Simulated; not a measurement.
# TaCo3: one candidate structure

Aim: relax TaCo3 from this start, structure listed in a database for this formula (P6_3/mmc, No. 194), and see where it ends.

Method: DFT PBE, scalar-relativistic, plane waves, PAW.

## 1. The starting structure

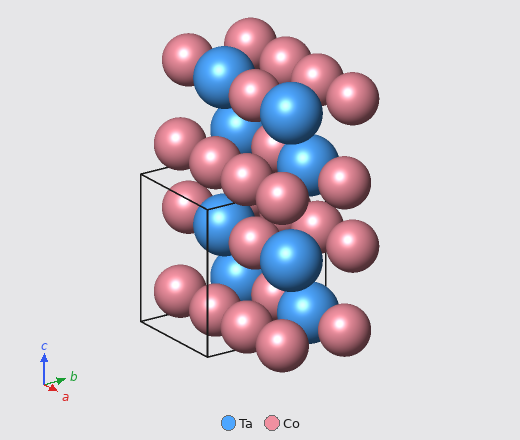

The starting structure, seen slightly off an axis (tantalum blue, cobalt pink). 2×1×2 cells are drawn.

As a file:

```
Ta Co
1.0
     5.11864    0.00000    0.00000
    -2.55932    4.43287    0.00000
     0.00000    0.00000    4.11545
Ta Co
2 6
Direct
  0.66667 0.33333 0.75000
  0.33333 0.66667 0.25000
  0.15775 0.31550 0.75000
  0.68450 0.84225 0.75000
  0.15775 0.84225 0.75000
  0.84225 0.68450 0.25000
  0.31550 0.15775 0.25000
  0.84225 0.15775 0.25000
```

## 2. A first look at the start

input.yaml

```yaml
crystal:
  lattice:
    - [5.1186378777, 0.0, 0.0]
    - [-2.5593189388, 4.4328704348, 0.0]
    - [0.0, 0.0, 4.11545417]
  atoms:
    - { symbol: Ta, position: [0.66666667, 0.33333333, 0.75] }
    - { symbol: Ta, position: [0.33333333, 0.66666667, 0.25] }
    - { symbol: Co, position: [0.15775012, 0.31550024, 0.75], spin: 3.0 }
    - { symbol: Co, position: [0.68449976, 0.84224988, 0.75], spin: 3.0 }
    - { symbol: Co, position: [0.15775012, 0.84224988, 0.75], spin: 3.0 }
    - { symbol: Co, position: [0.84224988, 0.68449976, 0.25], spin: 3.0 }
    - { symbol: Co, position: [0.31550024, 0.15775012, 0.25], spin: 3.0 }
    - { symbol: Co, position: [0.84224988, 0.15775012, 0.25], spin: 3.0 }
basis:
  ecutwfc: 420
kpoints:
  mp_grid: { grid: [6, 6, 4] }
hamiltonian:
  xc: pbe
scf:
  occupations: { method: gaussian, width: 0.1 }
  lower_state_search: "off"
output:
  forces: true
  stress: true
  eigenvalues: true
  populations: true
magnetization:
  spin_polarized: true
```

On the command line:

```console
> dft run input.yaml --threads 1 --pin off --max-ram 2560MiB --backend cpu --events-out ev --progress --plain --runs-dir out
```

Log:

```text
Warning: RAYON_NUM_THREADS=1 ignored (pool sized by the plan → 1); use --threads N
Engine: dft, aarch64-unknown-linux-gnu
Pseudopotentials: kind: paw
Pseudopotential: Ta, paw, valence charge 13, recommended cutoff 420 eV (normal), Ta.paw
Pseudopotential: Co, paw, valence charge 17, recommended cutoff 420 eV (normal), Co.paw
Functional definition: PBE
  parameter kappa = 0.804
  parameter beta = 0.06672455060314922
  exchange = pbe_x(kappa = kappa, mu = beta*pi^2/3)
  correlation = pbe_c(beta = beta)
Crystal: 8 atoms, lattice volume = 93.381 Å³
Basis set: ecut = 420 eV, 1843 PW (Γ), exchange–correlation on 72×72×60 points (8 copies of the dense FFT grid, shifted against one another)
Bands: 88, of which v1, the nominal top of the filled ones, is band 64 counted from 1 (63 counted from 0)
Symmetry: 24 space group operations
Space group: P63/mmc (ITA 194), of the structure as read, at distance tolerance 4.5e-5 Å
Magnetic group: BNS 194.263 (UNI 1493), of the structure as read, at distance tolerance 4.5e-5 Å
k-points: 21 of 144
Non-local potential: Ta, projectors of the file, l = 0: 3, l = 1: 2, l = 2: 2, l = 3: 1
Non-local potential: Co, projectors of the file, l = 0: 3, l = 1: 2, l = 2: 3, l = 3: 1
PAW form: soft (Blöchl's): semilocal exchange-correlation on the pseudo side does not see the compensation charge
PAW one-centre angular grid: Ta, 590 points (default); XC on 64 Gauss nodes
PAW one-centre angular grid: Co, 590 points (default); XC on 64 Gauss nodes
Initial density: superposition of atomic densities (chi_scale 0.1, normalization cell)
Starting moments: Σ|m| = 18 μB on 6 of 8 sites
Initial wavefunctions: pseudopotential atomic-orbital guess
Functional: x = pbe(κ = 0.804, μ = 0.2195149727645171), c = pbe(β = 0.06672455060314922)
SCF iter   1: F=—  HF=-50619.880505 eV  |F-HF|=—  |Δ(HF+E_count)|=         —  Δρ=1.83e-1 (↑1.65e-1 ↓1.83e-1)  dr2=7.06e0  dr2_m=2.51e1  M=6.335 μB ∫|m|=9.287 μB  β_m=0.30  ethr=3.10e-3  ⟨swp⟩=5.7  Hψ=11827  notcnv=0  defer=51
preconditioner: auto → Kerker (q_TF=auto, 2.876 Å⁻¹)  [metal: Δε(μ)=0.006 eV  Ē_g=13.627 eV  σ=0.100 eV  W_gap=0.03  n_scr=32 (ndim 8)  ℏωp=33.5 eV  f_vac=0.000  D(μ)=11.97/eV (n_scr^D=162)]
spin=Collinear: Kerker preconditioning applied to the charge; magnetization (m = ρ↑ − ρ↓) channel mixes plain (no charge-response kernel on spin).
SCF iter   2: F=—  HF=-50619.200795 eV  |F-HF|=—  |Δ(HF+E_count)|=   6.80e-1  Δρ=1.77e-1 (↑1.77e-1 ↓1.52e-1)  dr2=2.41e0  dr2_m=2.27e1  M=6.750 μB ∫|m|=10.074 μB  β_m=0.30  ethr=3.10e-3  ⟨swp⟩=2.0  Hψ=4741  notcnv=0  defer=492
SCF iter   3: F=—  HF=-50620.389381 eV  |F-HF|=—  |Δ(HF+E_count)|=    1.19e0  Δρ=1.42e-1 (↑1.30e-1 ↓1.42e-1)  dr2=1.48e0  dr2_m=1.57e1  M=5.647 μB ∫|m|=9.198 μB  β_m=0.30  ethr=1.89e-3  ⟨swp⟩=2.4  Hψ=5043  notcnv=0  defer=492
Mixer restart at iter 3: flushing history
spin-set hold released at iteration 3 (the charge has settled, or the pull on large starting moments outlasts its swing): the magnetisation degrees of freedom join the quasi-Newton model from the next iteration; the mixer history was flushed
SCF iter   4: F=—  HF=-50621.336859 eV  |F-HF|=—  |Δ(HF+E_count)|=   9.47e-1  Δρ=1.11e-1 (↑1.11e-1 ↓1.04e-1)  dr2=5.51e-1  dr2_m=9.83e0  M=5.158 μB ∫|m|=8.660 μB  β_m=0.62  ethr=1.15e-3  ⟨swp⟩=2.1  Hψ=4569  notcnv=0  defer=491
SCF iter   5: F=—  HF=-50624.110073 eV  |F-HF|=—  |Δ(HF+E_count)|=    2.77e0  Δρ=8.64e-2 (↑3.92e-2 ↓8.64e-2)  dr2=1.01e1  dr2_m=4.94e-1  M=3.596 μB ∫|m|=5.896 μB  β_m=0.46  ethr=4.30e-4  ⟨swp⟩=2.5  Hψ=7559  notcnv=0  defer=491
SCF iter   6: F=—  HF=-50623.049736 eV  |F-HF|=—  |Δ(HF+E_count)|=    1.06e0  Δρ=1.75e-2 (↑1.75e-2 ↓6.41e-3)  dr2=1.83e-1  dr2_m=1.03e-1  M=3.225 μB ∫|m|=5.516 μB  β_m=0.73  ethr=4.30e-4  ⟨swp⟩=3.0  Hψ=7420  notcnv=0  defer=491
SCF iter   7: F=—  HF=-50623.100629 eV  |F-HF|=—  |Δ(HF+E_count)|=   5.09e-2  Δρ=1.40e-2 (↑1.40e-2 ↓6.38e-3)  dr2=5.13e-2  dr2_m=8.55e-2  M=2.922 μB ∫|m|=4.753 μB  β_m=0.87  ethr=1.43e-4  ⟨swp⟩=1.5  Hψ=4519  notcnv=0  defer=491
SCF iter   8: F=—  HF=-50623.169234 eV  |F-HF|=—  |Δ(HF+E_count)|=   6.86e-2  Δρ=9.32e-3 (↑9.32e-3 ↓7.70e-3)  dr2=4.56e-3  dr2_m=6.15e-2  M=1.993 μB ∫|m|=3.112 μB  β_m=0.93  ethr=4.01e-5  ⟨swp⟩=2.5  Hψ=5777  notcnv=0  defer=491
SCF iter   9: F=—  HF=-50623.203145 eV  |F-HF|=—  |Δ(HF+E_count)|=   3.39e-2  Δρ=7.34e-3 (↑7.34e-3 ↓4.02e-3)  dr2=1.63e-2  dr2_m=2.54e-2  M=1.364 μB ∫|m|=2.115 μB  β_m=0.97  ethr=3.56e-6  ⟨swp⟩=2.2  Hψ=6015  notcnv=0  defer=491
SCF iter  10: F=—  HF=-50623.230249 eV  |F-HF|=—  |Δ(HF+E_count)|=   2.71e-2  Δρ=3.42e-3 (↑2.40e-3 ↓3.42e-3)  dr2=2.25e-3  dr2_m=6.15e-3  M=0.616 μB ∫|m|=0.990 μB  β_m=0.90  ethr=3.56e-6  ⟨swp⟩=2.5  Hψ=6741  notcnv=0  defer=491
SCF iter  11: F=—  HF=-50623.234592 eV  |F-HF|=—  |Δ(HF+E_count)|=   4.34e-3  Δρ=2.79e-3 (↑2.79e-3 ↓2.72e-3)  dr2=9.73e-3  dr2_m=2.35e-3  M=0.225 μB ∫|m|=0.310 μB  β_m=0.95  ethr=1.76e-6  ⟨swp⟩=2.9  Hψ=6458  notcnv=0  defer=492
SCF iter  12: F=—  HF=-50623.234504 eV  |F-HF|=—  |Δ(HF+E_count)|=   8.79e-5  Δρ=6.33e-4 (↑4.74e-4 ↓6.33e-4)  dr2=1.00e-4  dr2_m=2.08e-4  M=0.319 μB ∫|m|=0.461 μB  β_m=0.97  ethr=1.76e-6  ⟨swp⟩=2.2  Hψ=5055  notcnv=0  defer=492
SCF iter  13: F=—  HF=-50623.234768 eV  |F-HF|=—  |Δ(HF+E_count)|=   2.64e-4  Δρ=4.90e-4 (↑4.90e-4 ↓4.43e-4)  dr2=9.22e-5  dr2_m=1.26e-4  M=0.273 μB ∫|m|=0.397 μB  β_m=0.96  ethr=7.83e-8  ⟨swp⟩=2.0  Hψ=6051  notcnv=0  defer=492
SCF iter  14: F=—  HF=-50623.234986 eV  |F-HF|=—  |Δ(HF+E_count)|=   2.18e-4  Δρ=2.88e-4 (↑2.88e-4 ↓2.09e-4)  dr2=5.83e-5  dr2_m=1.97e-5  M=0.183 μB ∫|m|=0.256 μB  β_m=0.98  ethr=7.20e-8  ⟨swp⟩=2.4  Hψ=5999  notcnv=0  defer=492
SCF iter  15: F=—  HF=-50623.235044 eV  |F-HF|=—  |Δ(HF+E_count)|=   5.83e-5  Δρ=4.40e-4 (↑1.88e-4 ↓4.40e-4)  dr2=7.11e-5  dr2_m=6.58e-5  M=0.114 μB ∫|m|=0.167 μB  β_m=0.98  ethr=4.55e-8  ⟨swp⟩=2.0  Hψ=6077  notcnv=0  defer=492
SCF iter  16: F=—  HF=-50623.235033 eV  |F-HF|=—  |Δ(HF+E_count)|=   1.07e-5  Δρ=1.77e-4 (↑1.63e-4 ↓1.77e-4)  dr2=2.62e-5  dr2_m=1.43e-5  M=0.124 μB ∫|m|=0.176 μB  β_m=0.93  ethr=4.55e-8  ⟨swp⟩=2.0  Hψ=5436  notcnv=0  defer=492
SCF iter  17: F=—  HF=-50623.235074 eV  |F-HF|=—  |Δ(HF+E_count)|=   4.10e-5  Δρ=1.57e-4 (↑1.57e-4 ↓6.35e-5)  dr2=3.16e-5  dr2_m=2.08e-6  M=0.073 μB ∫|m|=0.105 μB  β_m=0.76  ethr=2.04e-8  ⟨swp⟩=2.2  Hψ=5967  notcnv=0  defer=492
SCF iter  18: F=—  HF=-50623.235077 eV  |F-HF|=—  |Δ(HF+E_count)|=   2.90e-6  Δρ=7.41e-5 (↑7.41e-5 ↓1.18e-5)  dr2=3.93e-6  dr2_m=1.04e-6  M=0.055 μB ∫|m|=0.079 μB  β_m=0.88  ethr=2.04e-8  ⟨swp⟩=2.0  Hψ=4383  notcnv=0  defer=492
SCF iter  19: F=—  HF=-50623.235083 eV  |F-HF|=—  |Δ(HF+E_count)|=   6.00e-6  Δρ=2.89e-5 (↑2.89e-5 ↓9.18e-6)  dr2=7.25e-7  dr2_m=1.22e-7  M=0.017 μB ∫|m|=0.025 μB  β_m=0.93  ethr=3.07e-9  ⟨swp⟩=3.0  Hψ=6484  notcnv=0  defer=492
iter 20 did not close the SCF: its close was put off for a magnetic moment that had not settled (scf_convergence_deferred on its scf_iter line)
SCF iter  20: F=-50623.235084 eV  HF=-50623.235084 eV  |F-HF|=6.67e-8  |Δ(HF+E_count)|=   6.12e-7  Δρ=6.28e-6 (↑6.28e-6 ↓4.95e-6)  dr2=7.51e-8  dr2_m=3.08e-9  M=-0.002 μB ∫|m|=0.002 μB  β_m=0.97  ethr=7.81e-11  ⟨swp⟩=9.5  Hψ=19380  notcnv=0
iter 21 did not close the SCF: its close was put off for a magnetic moment that had not settled (scf_convergence_deferred on its scf_iter line)
SCF iter  21: F=-50623.235084 eV  HF=-50623.235084 eV  |F-HF|=9.68e-10  |Δ(HF+E_count)|=   1.01e-8  Δρ=2.57e-6 (↑2.57e-6 ↓1.39e-6)  dr2=2.34e-9  dr2_m=2.45e-9  M=-0.003 μB ∫|m|=0.004 μB  β_m=0.98  ethr=5.86e-11  ⟨swp⟩=2.0  Hψ=10419  notcnv=0
iter 22 did not close the SCF: its close was put off for a magnetic moment that had not settled (scf_convergence_deferred on its scf_iter line)
SCF iter  22: F=-50623.235084 eV  HF=-50623.235084 eV  |F-HF|=3.30e-9  |Δ(HF+E_count)|=   1.54e-8  Δρ=1.83e-6 (↑1.83e-6 ↓9.94e-7)  dr2=3.67e-9  dr2_m=2.92e-10  M=-0.001 μB ∫|m|=0.001 μB  β_m=0.99  ethr=1.83e-12  ⟨swp⟩=1.0  Hψ=10957  notcnv=0
SCF iter  23: F=-50623.235084 eV  HF=-50623.235084 eV  |F-HF|=1.16e-10  |Δ(HF+E_count)|=   1.10e-9  Δρ=4.15e-7 (↑4.02e-7 ↓4.15e-7)  dr2=1.04e-10  dr2_m=1.99e-11  M=0.000 μB ∫|m|=0.000 μB  ethr=1.83e-12  ⟨swp⟩=1.0  Hψ=10477  notcnv=0
WARN: the starting moments were not kept: the SCF closed with an absolute magnetisation of 3.0e-4 μB, where they sum to 18 μB in size (6 sites). That is at most 0.1 of that sum. Measured as dr2_m measures the in/out step, that magnetisation stands 3.2e-8 eV from none, at or under the dr2_threshold of 1.0e-7 eV: it is no larger than a step whose dr2_m would equal this threshold. The system may hold no moment; this SCF shows only that its start led to no more than that. To try another start: raise the starting moments (crystal.atoms[].spin, magnetization.per_species, magnetization.initial_magnetization, or on a non-collinear deck that types none of these the spinor_matrix: blocks that start its atoms; where the total moment is fixed, keep their sum and leave initial_magnetization as it is; typed ones take the place of any that the run laid by itself, positive ones on a crystal's lanthanoids without a Hubbard term where scf.initial_density.shell_occupations: [] is typed) or, if the notice of its spin-set hold's release reads "site moments contracting" or "site moments show no strong build", lengthen the hold (scf.mixing.spin_hold: { on: { confirm: 4 } }). Each may lead to a state that holds a moment. A second SCF, from the converged charge density, with the starting moments and any scf.initial_density.shell_occupations laid on it anew, would have followed, and was not run: the deck does not ask for one (magnetization.retry_lost_moments is false, the default). To let it run, set magnetization.retry_lost_moments: true and run the deck again, where that key's refused combinations let it; where memory then withholds it, that run's warning says so.
SCF 1 converged in 23 iterations: F = -50623.235084 eV  dr2 = 1.04e-10
SCF converged after 23 iterations
Magnetization: 0.0002 μB (64.0001 up, 63.9999 down)
Absolute magnetization: 0.0003 μB (∫|ρ↑−ρ↓|, with the PAW one-centre terms)
Spin contamination: 0.0000 ħ² per cell (⟨S²⟩ above its minimum at these occupations)
Per-site moments (μB) at R_I (Å): [(-1.0200697377064013e-5, 1.0562225506333578), (-1.0200697377279178e-5, 1.056222550633358), (4.3271684342738855e-5, 0.999238852554676), (4.3271684342418304e-5, 0.999238852554676), (4.327168434253645e-5, 0.9992388525546763), (4.327168434232323e-5, 0.9992388525546764), (4.32716843425379e-5, 0.9992388525546763), (4.3271684342614314e-5, 0.9992388525546763)]
Free energy (F): -50623.235084 eV
Harris-Foulkes:  -50623.235084 eV  (|F-HF|=1.16e-10)
Internal energy: -50623.196736 eV  (E = F + TS)
E sigma→0 (E₀):  -50623.215910 eV
Entropy (-TS):   -0.038348 eV (-4.793 meV/atom)
Fermi energy:    20.378941 eV
--- Per-component energies (eV) ---
  E_band       = -1445.620524
  E_kinetic    = 3481.531623
  E_local      = -18749.921975  (includes V_loc(G=0)·N_el)
  E_nonlocal   = 2743.993595
  E_hartree    = 7945.146281
  E_xc         = -1400.339618
  E_vxc        = -1651.929589  (∫ρ·V_xc dr)
  E_paw        = -25883.262316  (= ΣΔE_a)
  E_vpaw       = -3159.587326  (= ΣTr[D̂ρ^β])
  E_aug_tail   = 0.000879  (compensation charges beyond the density's cutoff)
  E_ewald      = -18760.345204
  E_smearing   = -0.038348  (= −TS)
  E_closure    = -0.000000  (closes the sum)
  Σ components = -50623.235084   (vs F -50623.235084, Δ=0.00e0)
--- Forces (eV/Å), atoms counted from 1 ---
  atom   1  Ta     0.00000000    -0.00000000     0.00000000
  atom   2  Ta    -0.00000000     0.00000000     0.00000000
  atom   3  Co     0.00000000     0.12603798     0.00000000
  atom   4  Co    -0.10915209    -0.06301899     0.00000000
  atom   5  Co     0.10915209    -0.06301899     0.00000000
  atom   6  Co    -0.00000000    -0.12603798     0.00000000
  atom   7  Co     0.10915209     0.06301899     0.00000000
  atom   8  Co    -0.10915209     0.06301899     0.00000000
  max |Σ_I F_I| component: 1.11e-16 eV/Å
--- Stress (GPa, compression-positive) ---
        7.369067       0.000000       0.000000
       -0.000000       7.369067       0.000000
        0.000000       0.000000       7.363462
  P = ⅓ Tr σ = 7.3672 GPa (73.672 kbar)
--- Band table (eV; the first three rows and the last of 42) ---
  k-point 0 ↑: bands = ["-74.3958", "-74.3619", "-74.3619", "-74.3581", "-74.3434", "-74.3434", "-47.0880", "-47.0814", "-37.7710", "-37.7688", "-37.7425", "-37.7425", "-37.7197", "-37.7197", "-37.7195", "-37.6883", "-37.6883", "-37.6723", "-37.5991", "-37.5759", "-37.5759", "-37.5531", "-37.5531", "-37.5486", "-37.5486", "-37.5398", "-13.7183", "-13.7183", "-13.6494", "-13.6494", "-13.6465", "-13.5796", "11.4585", "15.4415", "15.8551", "15.8551", "15.9923", "15.9923", "16.3262", "16.3262", "16.3937", "16.4921", "16.8812", "18.2006", "18.4938", "18.7014", "18.7014", "18.8535", "18.8535", "18.9052", "18.9052", "19.0326", "19.0326", "19.1694", "19.2447", "19.2941", "19.2941", "19.3453", "19.3453", "19.7484", "19.7484", "19.8883", "20.6721", "20.8378", "20.8390", "21.0168", "21.9547", "21.9547", "22.2621", "22.2621", "23.0041", "23.0041", "23.4058", "23.4058", "25.3104", "25.3104", "25.9198", "26.1014", "26.7849", "26.7849", "31.0036", "31.1693", "31.1693", "31.5545", "31.5545", "32.5363", "32.6402", "33.0372"]
  k-point 1 ↑: bands = ["-74.3903", "-74.3637", "-74.3591", "-74.3591", "-74.3461", "-74.3461", "-47.0870", "-47.0824", "-37.7677", "-37.7659", "-37.7659", "-37.7628", "-37.7398", "-37.7398", "-37.7010", "-37.6616", "-37.6446", "-37.6446", "-37.6098", "-37.5754", "-37.5754", "-37.5674", "-37.5527", "-37.5527", "-37.5498", "-37.5498", "-13.7067", "-13.7067", "-13.6578", "-13.6578", "-13.6461", "-13.5991", "12.1481", "15.2522", "15.3380", "15.3380", "15.9765", "15.9765", "16.1661", "16.5586", "17.2968", "17.2968", "17.4570", "17.4570", "17.5117", "17.5823", "18.7655", "18.7655", "18.7742", "18.8091", "19.0673", "19.0673", "19.2686", "19.2686", "19.2963", "19.2963", "19.4274", "20.0011", "20.0011", "20.2119", "20.4090", "20.5489", "20.5489", "20.6974", "20.7278", "20.8142", "21.7809", "21.7809", "22.2650", "22.2650", "22.6650", "22.6650", "23.0337", "23.0337", "24.6311", "24.6311", "25.0680", "26.2459", "26.4800", "26.4800", "29.8866", "30.5867", "31.5270", "31.5270", "31.7254", "31.7254", "32.5147", "33.5552"]
  k-point 2 ↑: bands = ["-74.3771", "-74.3771", "-74.3526", "-74.3526", "-74.3526", "-74.3526", "-47.0848", "-47.0848", "-37.7679", "-37.7679", "-37.7679", "-37.7679", "-37.7637", "-37.7637", "-37.6357", "-37.6357", "-37.6357", "-37.6357", "-37.5940", "-37.5940", "-37.5940", "-37.5940", "-37.5523", "-37.5523", "-37.5523", "-37.5523", "-13.6806", "-13.6806", "-13.6806", "-13.6806", "-13.6322", "-13.6322", "13.8804", "13.8804", "15.4704", "15.4704", "15.4704", "15.4704", "16.2949", "16.2949", "17.4304", "17.4304", "17.4304", "17.4304", "17.6292", "17.6292", "18.5644", "18.5644", "18.8344", "18.8344", "18.8344", "18.8344", "19.5215", "19.5215", "19.9163", "19.9163", "19.9163", "19.9163", "20.3630", "20.3630", "20.3630", "20.3630", "20.7562", "20.7562", "21.6288", "21.6288", "21.7003", "21.7003", "21.7003", "21.7003", "22.5676", "22.5676", "22.5676", "22.5676", "24.0838", "24.0838", "25.2137", "25.2137", "25.2137", "25.2137", "29.5422", "29.5422", "31.8824", "31.8824", "31.8824", "31.8824", "35.8860", "35.8860"]
  k-point 20 ↓: bands = ["-74.3720", "-74.3720", "-74.3574", "-74.3574", "-74.3525", "-74.3525", "-47.0859", "-47.0859", "-37.7550", "-37.7550", "-37.7515", "-37.7515", "-37.7298", "-37.7298", "-37.6550", "-37.6550", "-37.6218", "-37.6218", "-37.6000", "-37.6000", "-37.5974", "-37.5974", "-37.5877", "-37.5877", "-37.5623", "-37.5623", "-13.7186", "-13.7186", "-13.6950", "-13.6950", "-13.6071", "-13.6071", "15.5690", "15.5690", "15.5778", "15.5778", "16.2416", "16.2416", "17.3253", "17.3253", "17.3480", "17.3480", "17.7857", "17.7857", "17.8445", "17.8445", "17.9311", "17.9311", "18.2772", "18.2772", "18.3899", "18.3899", "18.6966", "18.6966", "18.7652", "18.7652", "19.5980", "19.5980", "19.6731", "19.6731", "19.7228", "19.7228", "19.8437", "19.8437", "20.6218", "20.6218", "21.2464", "21.2464", "21.7856", "21.7856", "22.4695", "22.4695", "23.4030", "23.4030", "23.9512", "23.9512", "24.3483", "24.3483", "28.6488", "28.6488", "30.9290", "30.9290", "30.9441", "30.9441", "34.7292", "34.7292", "35.7593", "35.7593"]
--- Löwdin populations: 8 sites ---
  site symbol       q [e]    m [muB]
     0     Ta     13.0278    -0.0000
     1     Ta     13.0278    -0.0000
     2     Co     16.7645     0.0000
     3     Co     16.7645     0.0000
     4     Co     16.7645     0.0000
     5     Co     16.7645     0.0000
     6     Co     16.7645     0.0000
     7     Co     16.7645     0.0000
  spilling = 0.010607 (of n_electrons = 128.000000)
```

Run time: 64 s. Hardware: 1 thread of Arm Neoverse V1, shared host; peak memory 0.55 GiB.

Per atom:

| atom | Löwdin electrons |
| --- | --- |
| Ta1 | 13.03 |
| Ta2 | 13.03 |
| Co3 | 16.76 |
| Co4 | 16.76 |
| Co5 | 16.76 |
| Co6 | 16.76 |
| Co7 | 16.76 |
| Co8 | 16.76 |

The Löwdin counts miss 1.36 of the 128 electrons, which the atomic orbitals do not span, so they are no charges.

The probe gives pressure 7.4 GPa, largest force 0.13 eV/Å, gap on this mesh none (metal). Stress or forces are large, so a loose relaxation on a coarse mesh comes first.

(Continued in part 2 of 3.)
